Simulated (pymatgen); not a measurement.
# Ba₂CoAg₂Se₂O₂: X-ray and neutron lines compared

Ba₂CoAg₂Se₂O₂, tetragonal, space group I4/mmm (No. 139), with a = 4.223 Å and c = 20.036 Å. The two patterns below are simulations from the same structure, for Cu Kα₁ radiation (1.5406 Å) and neutrons of 1 Å (without magnetic scattering). The axis Q = 4π sin θ/λ doesn’t depend on the wavelength, so lines of the same planes stand at the same place.

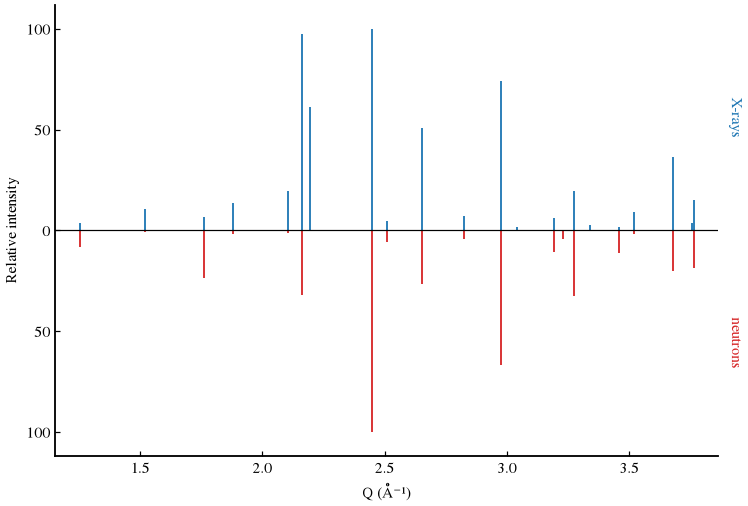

(114), at d = 2.565 Å, is the strongest line with both in the range shown. (105) goes from 97 % with X-rays to 32 % with neutrons. X-rays scatter from electrons, so Ba with 56 of them outweighs O with 8, and the atoms' scattering falls off towards high Q. Neutrons scatter from nuclei, without such a fall-off, and with scattering lengths that have nothing to do with the number of electrons: 5.1 fm for Ba, 5.9 fm for Ag, 8.0 fm for Se, 2.5 fm for Co and 5.8 fm for O. The X-ray pattern was computed with B factors of 0.6 to 1.4 Å², the neutron pattern with B factors of 1.0 to 1.6 Å². Both patterns are scaled to their strongest line in the range shown; lines under about 1 % are missing.

Measured cost of the runs behind these results (pymatgen, Ba2CoAg2Se2O2), all on 1 thread of Arm Neoverse V1, shared host:

| run | wall time |
| --- | --- |
| X-ray powder pattern | 1.5 s |
| neutron powder pattern | 1.7 s |
